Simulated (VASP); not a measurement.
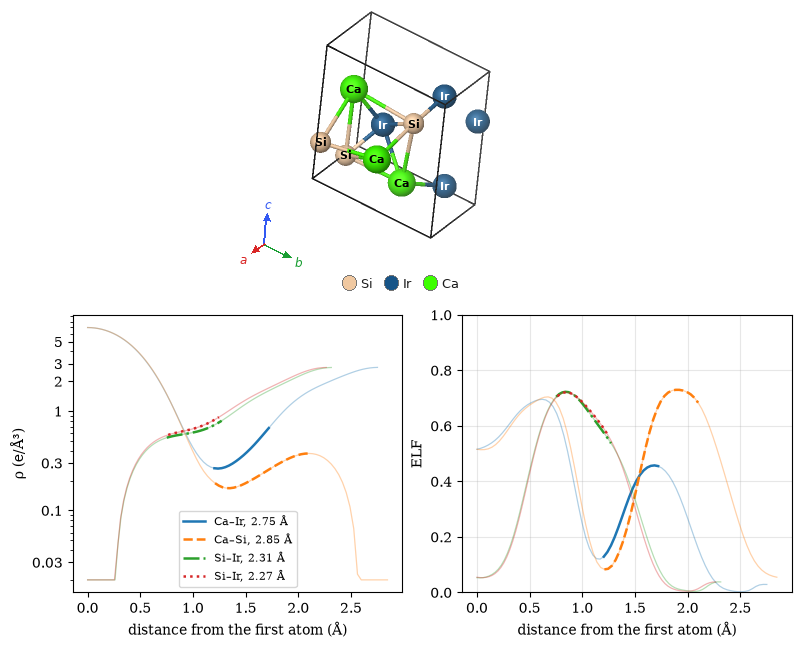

The picture shows: Ca$_{3}$Si$_{3}$Ir$_{4}$ (distorted or defective cell). Valence electron density and ELF along straight lines between neighbouring atoms. Thin, pale parts lie inside the atomic spheres. The structure is drawn too.

Not relaxed (largest force 1.0 eV/Å); computed pressure about −3 GPa in this cell.

Theory: VASP, VASP Kohn-Sham DFT of a periodic cell, PBEsol, VASP PAW PBE potentials, recommended.

In a PAW calculation such maps are meaningful between the atoms, not at the nuclei.

```
Si Ir Ca
1.0
    -3.74062    3.74062    3.74062
     3.74062   -3.74062    3.74062
     3.74062    3.74062   -3.74062
Si Ir Ca
3 4 3
Cartesian
  2.1955 2.6871 2.8945
  -1.0800 1.3027 1.3574
  -2.4656 4.4022 2.5459
  1.2490 1.6073 1.0661
  4.3575 2.2453 1.9533
  5.7494 -1.1085 1.4706
  2.8266 -2.5505 2.7934
  -0.4791 3.1621 4.1634
  0.5223 4.2997 0.5117
  0.7011 -0.4075 3.1402
```

> Compare the contacts.

Ca–Ir (2.75 Å): the density is about 0.3 e/Å³ at the midpoint, with its minimum of 0.26 e/Å³ about 1.2 Å from Ca; the ELF is about 0.25 at the midpoint (no localised pair shows between them).
Ca–Si (2.85 Å): ρ at the midpoint is about 0.17 e/Å³; the ELF peaks at about 0.75 in the valence shell of Si, 1.0 Å from its nucleus, and is about 0.25 at the midpoint.
Si–Ir (2.31 Å): ρ at the midpoint is about 0.69 e/Å³; the ELF peaks at about 0.70 in the valence shell of Si, 0.8 Å from its nucleus, and is about 0.60 at the midpoint.
Si–Ir (2.27 Å): ρ at the midpoint is about 0.75 e/Å³; the ELF peaks at about 0.70 in the valence shell of Si, 0.8 Å from its nucleus, and is about 0.65 at the midpoint.

Time and hardware: the PBEsol single point behind this (10 atoms in its input) took 5.6 min on one MPI rank of Intel Xeon Platinum 8488C (Sapphire Rapids). Launch command: `mpirun -np 1 vasp_std > vasp.out`. The host was shared, so the time is rough.
